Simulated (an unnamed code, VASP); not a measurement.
# Cross-check of MoS2 between VASP and the unnamed code

One calculation is typed for both programs; each brings its own data sets and cutoff. How far apart do they land? The cell comes out of the VASP series on this material, whose earlier steps may have relaxed, scaled or displaced it; both programs get it as it stands.

Program: the unnamed code. Level of theory: plane waves, with VASP 6.6.1 beside it; band structure at HSE06. Results are calculated unless marked as measured.

## 1. The structure

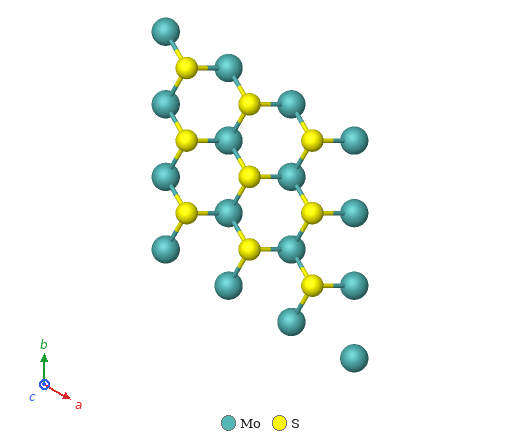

The cell as given, from above (molybdenum teal, sulfur yellow). 3×3×1 cells are drawn. Bonds to atoms that aren't drawn are left out. Some periodic images of atoms are drawn too.

## 2. The unnamed code: band structure, HSE06

The unnamed code runs on its default PAW (the set named soft_2) files.

Levels along a path test the potential and the projectors away from the mesh points.

input.yaml reads:

```yaml
crystal:
  lattice:
    - [3.184125998, 0.0, 0.0]
    - [-1.592062999, 2.757534003, 0.0]
    - [0.0, 0.0, 17.3346]
  atoms:
    - { symbol: Mo, position: [0.0, 0.0, 0.0] }
    - { symbol: S, position: [0.333333333, 0.666666667, 0.0890605251] }
    - { symbol: S, position: [0.333333333, 0.666666667, 0.9109394749] }
hamiltonian:
  xc: { exchange: pbe, correlation: pbe, exx: { coeff: 0.25, omega: 0.2 } }
  pseudopotentials: { kind: paw }
kpoints:
  mp_grid: { grid: [6, 6, 2] }
  band_path:
    path:
      - [0.0, 0.0, 0.0]
      - [0.42857, 0.0, 0.0]
      - [0.40476, 0.19048, 0.0]
      - [0.33333, 0.33333, 0.0]
      - [0.19048, 0.19048, 0.0]
      - [0.0, 0.0, 0.07143]
      - [0.0, 0.0, 0.5]
      - [0.42857, 0.0, 0.5]
      - [0.38095, 0.2381, 0.5]
      - [0.19048, 0.19048, 0.5]
      - [0.5, 0.0, 0.35714]
      - [0.33333, 0.33333, 0.0]
      - [0.33333, 0.33333, 0.5]
    npoints: 1
scf:
  occupations: { method: gaussian, width: 0.02 }
  n_extra_bands: 7
output:
  forces: true
  stress: true
  eigenvalues: true
  write_density: true
  write_potential: true
  elf: true
  volumetric_format: npy
```

Launch:

```console
> dft run input.yaml --threads 4 --pin off --max-ram 9216MiB --backend cpu --events-out ev --progress --plain --runs-dir out
```

Numbers of over 12 decimals in the logs are rounded to 6 here.

Log:

```text
Warning: output.stress: scf.convergence.dr2_threshold = 1e-7 eV (the SCF's general default) is looser than the 3e-10 eV advised for a printed stress (1e-10 eV for each atom of the cell: 3). What an SCF threshold leaves in a stress goes as its square root, and in the free energy as the threshold itself, and one threshold admits the most on a small cell: [figures from the program's tests cut] Set scf.convergence.dr2_threshold to 3e-10 eV or tighter. The threshold is an SCF's pass mark: one that does not reach it within its budget of iterations ends unconverged, or closes short of it on a stop that the run arms, and scf.convergence.dr2_threshold's page says what that costs each kind of run
Warning: output.stress: scf.exx.energy_threshold = 1e-6 eV is looser than the 3e-8 eV advised for a stress under a hybrid functional (1e-8 eV for each atom of the cell: 3). Every SCF of the exchange loop can meet its threshold on dr2 while the loop round them stops early: no threshold on dr2 bounds what that leaves in the stress. Set scf.exx.energy_threshold to 3e-8 eV or tighter. The threshold is the loop's pass mark: a loop that does not reach it within its budget of cycles ends unconverged, and scf.exx.energy_threshold's page has the law
scf.n_extra_bands = 7 over 13 filled bands (N_el = 26.0): the run solves 20 bands
Engine: dft, aarch64-unknown-linux-gnu
Pseudopotentials: kind: paw
Pseudopotential: Mo, paw, valence charge 14, recommended cutoff 420 eV (normal), Mo.paw
Pseudopotential: S, paw, valence charge 6, recommended cutoff 420 eV (normal), S.paw
Functional definition: unnamed
  parameter a_1 = 0.25
  parameter omega_1 = 0.2/angstrom
  exchange = pbe_x + (-a_1)*pbe_x_sr(omega_1) + a_1*exact_x_sr(omega_1)
  correlation = pbe_c
Crystal: 3 atoms, lattice volume = 152.204 Å³
Basis set: ecut = 420 eV, 3021 PW (Γ), exchange–correlation on 48×48×240 points (8 copies of the dense FFT grid, shifted against one another)
Bands: 20, of which v1, the nominal top of the filled ones, is band 13 counted from 1 (12 counted from 0)
Symmetry: 12 space group operations
Space group: P-6m2 (ITA 187), of the structure as read, at distance tolerance 5.3e-5 Å
k-points: 14 of 72 (time reversal used)
Non-local potential: Mo, projectors of the file, l = 0: 3, l = 1: 2, l = 2: 2, l = 3: 1
Non-local potential: S, projectors of the file, l = 0: 2, l = 1: 2, l = 2: 2
PAW form: soft (Blöchl's): semilocal exchange-correlation on the pseudo side does not see the compensation charge
PAW frozen core: Mo, regenerated for the run's functional, and the local potential with it (the file was generated under x = pbe(κ = 0.804, μ = 0.219515), c = pbe(β = 0.066725))
PAW frozen core: S, regenerated for the run's functional, and the local potential with it (the file was generated under x = pbe(κ = 0.804, μ = 0.219515), c = pbe(β = 0.066725))
PAW one-centre angular grid: Mo, 590 points (default); XC on 64 Gauss nodes
PAW one-centre angular grid: S, 110 points (default); XC on 64 Gauss nodes
Initial density: superposition of atomic densities (neutral atoms: chi_scale 0, normalization atom), corrected by the library's trained network
Initial wavefunctions: pseudopotential atomic-orbital guess
Functional: x = pbe(κ = 0.804, μ = 0.219515), c = pbe(β = 0.066725), warm-up for x = pbe(κ = 0.804, μ = 0.219515) + 0.25 (exact − pbe) at short range (hse, ω = 0.2 Å⁻¹), c = pbe(β = 0.066725)
SCF iter   1: F=—  HF=-6762.797154 eV  |F-HF|=—  |Δ(HF+E_count)|=         —  Δρ=3.30e-3  dr2=5.68e-3  ethr=1.77e-3  ⟨swp⟩=12.7  Hψ=1424  notcnv=0
preconditioner: auto → none  [insulator: Δε(μ)=1.530 eV  Ē_g=9.976 eV  σ=0.020 eV  W_gap=1.00  n_scr=10 (ndim 8)  ℏωp=12.8 eV  f_vac=0.619  D(μ)=0.00/eV (n_scr^D=0)]
SCF iter   2: F=—  HF=-6762.804214 eV  |F-HF|=—  |Δ(HF+E_count)|=   7.06e-3  Δρ=2.11e-3  dr2=9.23e-3  ethr=2.19e-5  ⟨swp⟩=5.1  Hψ=815  notcnv=0  defer=5
SCF iter   3: F=—  HF=-6762.805633 eV  |F-HF|=—  |Δ(HF+E_count)|=   1.42e-3  Δρ=1.75e-3  dr2=8.71e-3  ethr=2.19e-5  ⟨swp⟩=4.5  Hψ=763  notcnv=0  defer=10
iter 4 solved again at ethr=1.75e-6 eV; its pass at ethr=2.19e-5 eV (dr2=4.56e-4 eV) is discarded
SCF iter   4: F=—  HF=-6762.805299 eV  |F-HF|=—  |Δ(HF+E_count)|=   3.34e-4  Δρ=8.21e-4  dr2=4.33e-4  ethr=1.75e-6  ⟨swp⟩=2.2  Hψ=1076  notcnv=0
SCF iter   5: F=-6762.805897 eV  HF=-6762.805891 eV  |F-HF|=6.02e-6  |Δ(HF+E_count)|=   5.93e-4  Δρ=7.16e-5  dr2=2.38e-6  ethr=1.67e-6  ⟨swp⟩=4.9  Hψ=636  notcnv=0  defer=5
SCF 1 stopped early in 5 iterations: F = -6762.805897 eV  dr2 = 2.38e-6
  greatest PAW one-centre occupation: 0.998 electrons in one spin orbital (limit 2), on the Mo atom at site 0 (counted from 0), in its partial waves of l = 0
Initial density: handed on by an earlier stage of this run
Initial wavefunctions: those handed on with the density
Functional: x = pbe(κ = 0.804, μ = 0.219515) + 0.25 (exact − pbe) at short range (hse, ω = 0.2 Å⁻¹), c = pbe(β = 0.066725)
Exchange kernel: α = 0.2500, screened, ω = 0.2000 Å⁻¹, Wigner–Seitz truncation, v(0) = 1127.1445 eV·Å³, q-mesh 6×6×2, nearest image of the exchange supercell L = 19.10 Å, pair-density grid 15×15×75, without the augmentation charges, whose exchange is taken in its separable form by FFT convolution over the k-point mesh (sized by the pseudopotential files, 20×20×120 at the most), smooth part of the exact exchange by density-matrix convolution
Frozen-core exchange: fock
SCF iter   1: F=—  HF=-6765.848728 eV  |F-HF|=—  |Δ(HF+E_count)|=         —  Δρ=7.16e-3  dr2=1.58e-1  ethr=9.14e-8  ⟨swp⟩=13.2  Hψ=1762  notcnv=0
preconditioner: auto → none  [insulator: Δε(μ)=2.131 eV  Ē_g=11.455 eV  σ=0.020 eV  W_gap=1.00  n_scr=10 (ndim 8)  ℏωp=12.8 eV  f_vac=0.619  D(μ)=0.00/eV (n_scr^D=0)]
SCF iter   2: F=—  HF=-6765.886919 eV  |F-HF|=—  |Δ(HF+E_count)|=   3.82e-2  Δρ=9.35e-3  dr2=4.36e-1  ethr=9.14e-8  ⟨swp⟩=6.5  Hψ=1345  notcnv=0  recentre
SCF iter   3: F=—  HF=-6765.819842 eV  |F-HF|=—  |Δ(HF+E_count)|=   6.71e-2  Δρ=2.24e-3  dr2=1.08e-2  ethr=9.14e-8  ⟨swp⟩=6.1  Hψ=1272  notcnv=0  defer=2
SCF iter   4: F=—  HF=-6765.824415 eV  |F-HF|=—  |Δ(HF+E_count)|=   4.57e-3  Δρ=1.06e-3  dr2=2.27e-3  ethr=9.14e-8  ⟨swp⟩=4.5  Hψ=963  notcnv=0
SCF iter   5: F=—  HF=-6765.823950 eV  |F-HF|=—  |Δ(HF+E_count)|=   4.65e-4  Δρ=3.03e-4  dr2=1.21e-4  ethr=9.14e-8  ⟨swp⟩=4.0  Hψ=791  notcnv=0
SCF iter   6: F=—  HF=-6765.824267 eV  |F-HF|=—  |Δ(HF+E_count)|=   3.17e-4  Δρ=2.40e-4  dr2=2.18e-4  ethr=9.14e-8  ⟨swp⟩=4.1  Hψ=684  notcnv=0  defer=1
SCF iter   7: F=-6765.824229 eV  HF=-6765.824229 eV  |F-HF|=1.78e-7  |Δ(HF+E_count)|=   3.78e-5  Δρ=1.53e-5  dr2=8.28e-7  ethr=9.14e-8  ⟨swp⟩=3.4  Hψ=622  notcnv=0
SCF 2 stopped early in 7 iterations: F = -6765.824229 eV  dr2 = 8.28e-7
  Residual-converged pass: ⟨swp⟩=4.9  Hψ=791  notcnv=0  max |occ|·‖R‖ = 6.6e-6 eV (tolerance 6.7e-6 eV)  dr2=8.30e-7  dr2_onsite=1.78e-8  max |Δocc| = 0.0e0
hybrid outer 1: dexx = +8.290e-3 eV, tail = 1.19e-5 eV
Exchange kernel: α = 0.2500, screened, ω = 0.2000 Å⁻¹, Wigner–Seitz truncation, v(0) = 1127.1445 eV·Å³, q-mesh 6×6×2, nearest image of the exchange supercell L = 19.10 Å, pair-density grid 15×15×75, without the augmentation charges, whose exchange is taken in its separable form by FFT convolution over the k-point mesh (sized by the pseudopotential files, 20×20×120 at the most), smooth part of the exact exchange by density-matrix convolution
Frozen-core exchange: fock
SCF iter   1: F=—  HF=-6765.824197 eV  |F-HF|=—  |Δ(HF+E_count)|=         —  Δρ=2.47e-5  dr2=5.14e-7  ethr=2.29e-7  ⟨swp⟩=6.0  Hψ=774  notcnv=0
preconditioner: auto → none  [insulator: Δε(μ)=2.059 eV  Ē_g=11.440 eV  σ=0.020 eV  W_gap=1.00  n_scr=10 (ndim 8)  ℏωp=12.8 eV  f_vac=0.620  D(μ)=0.00/eV (n_scr^D=0)]
SCF iter   2: F=—  HF=-6765.824197 eV  |F-HF|=—  |Δ(HF+E_count)|=   7.80e-8  Δρ=9.66e-6  dr2=4.76e-8  ethr=1.88e-9  ⟨swp⟩=3.0  Hψ=541  notcnv=0
SCF iter   3: F=—  HF=-6765.824197 eV  |F-HF|=—  |Δ(HF+E_count)|=   1.24e-7  Δρ=2.29e-6  dr2=5.30e-9  ethr=1.02e-10  ⟨swp⟩=3.9  Hψ=712  notcnv=0  defer=8
SCF iter   4: F=-6765.824197 eV  HF=-6765.824197 eV  |F-HF|=4.84e-10  |Δ(HF+E_count)|=   1.67e-9  Δρ=6.76e-7  dr2=6.35e-10  ethr=1.64e-11  ⟨swp⟩=3.6  Hψ=619  notcnv=0  defer=9
SCF 3 converged in 4 iterations: F = -6765.824197 eV  dr2 = 6.35e-10
  Residual-converged pass: ⟨swp⟩=4.0  Hψ=688  notcnv=0  max |occ|·‖R‖ = 5.3e-7 eV (tolerance 5.4e-7 eV)  dr2=6.36e-10  dr2_onsite=2.36e-11  max |Δocc| = 0.0e0
hybrid outer 2: dexx = +2.282e-7 eV, tail = 7.73e-9 eV, Δε = 1.11e-3 eV (about 2.84e-5 eV left of the loop's levels), ΔF = 1.35e-3 eV/Å (tail 3.80e-4)
NSCF: frozen V_eff on 13 k-points
WARN: The input density's exchange-correlation potential varies sharply where the density is thin. Do not read a vacuum level from v_tot or v_xc, or from such a field of the output density. On a cell that repeats whose density bears no net charge and no dipole along the vacuum's axis use v_es (v_loc + v_h of the components); under efield.dipole_correction with no amplitude use v_es + v_field, which holds any external [...]
hybrid SCF converged: 2 outer / 11 inner (+5 warm-up), last move |dexx| = 2.28e-7 eV, tail = 7.73e-9 eV
Stability not checked: this state was not tested for a lower state beside it, because the functional holds exact exchange (a hybrid, or Hartree-Fock), whose exchange loop this test does not read (fock_operator; see scf.lower_state_search)
Free energy (F): -6765.824198 eV
Frozen-core exchange: fock
Harris-Foulkes:  -6765.824198 eV  (|F-HF|=4.84e-10)
Internal energy: -6765.824198 eV  (E = F + TS)
E sigma→0 (E₀):  -6765.824198 eV
Fermi energy:    0.369522 eV
--- Per-component energies (eV) ---
  E_band       = -475.610024
  E_kinetic    = 653.697615
  E_local      = -13082.779010  (includes V_loc(G=0)·N_el)
  E_nonlocal   = 196.956392
  E_hartree    = 6177.371117
  E_xc         = -302.958399
  E_vxc        = -322.610238  (∫ρ·V_xc dr)
  E_exx        = -64.779794  (= α·E_x^exact, valence–valence)
  E_paw        = -4413.921074  (= ΣΔE_a)
  E_vpaw       = -146.056907  (= ΣTr[D̂ρ^β])
  E_aug_tail   = 0.000040  (compensation charges beyond the density's cutoff)
  E_ewald      = 4071.215056
  E_core_change = -0.626140  (= ΣΔE_core)
  E_smearing   = -0.000000  (= −TS)
  E_closure    = 0.000000  (closes the sum)
  Σ components = -6765.824198   (vs F -6765.824198, Δ=2.73e-12)
--- Forces (eV/Å), atoms counted from 1 ---
  atom   1  Mo     0.00000000     0.00000000     0.00000000
  atom   2  S     -0.00000000    -0.00000000    -0.14343815
  atom   3  S     -0.00000000    -0.00000000     0.14343815
  max |Σ_I F_I| component: 7.05e-17 eV/Å
--- Stress (GPa, compression-positive) ---
       -1.285206      -0.000000       0.000000
        0.000000      -1.285206       0.000000
        0.000000       0.000000      -0.467697
  P = ⅓ Tr σ = -1.0127 GPa (-10.127 kbar)
--- Band table (eV; the first three rows and the last of 14) ---
  k-point 0: bands = [... 9 lower, -2.7289, -2.4774, -2.4774, -0.6602, 2.8362, 2.8362, 3.1317, 3.1317, ... 3 higher]
  k-point 1: bands = [... 9 lower, -2.7289, -2.4774, -2.4774, -0.6602, 2.8362, 2.8362, 3.1317, 3.1317, ... 3 higher]
  k-point 2: bands = [... 9 lower, -3.3743, -3.0959, -1.9936, -1.0247, 2.3595, 2.6614, 2.6822, 3.5217, ... 3 higher]
  k-point 13: bands = [... 9 lower, -4.8368, -3.9722, -3.1971, -0.7141, 1.3993, 3.2802, 3.7283, 5.2595, ... 3 higher]
```

The job ended after 1.7 min (4 threads of Arm Neoverse V1, shared host; peak memory 2.3 GiB).

(Continued in part 2 of 2.)

[Lines on the potential files, build, host, timing and source positions are cut from VASP's logs without a mark.]

[Logs are printed without paths, hosts, clocks, repeated set-up lines and the standing remarks that a program may print on its own settings, such as how far it seeks lower states.]

[Hosts, paths, dates, database ids (printed as entryN), source tags and the programs' standing remarks are cut or masked in the printed files.]
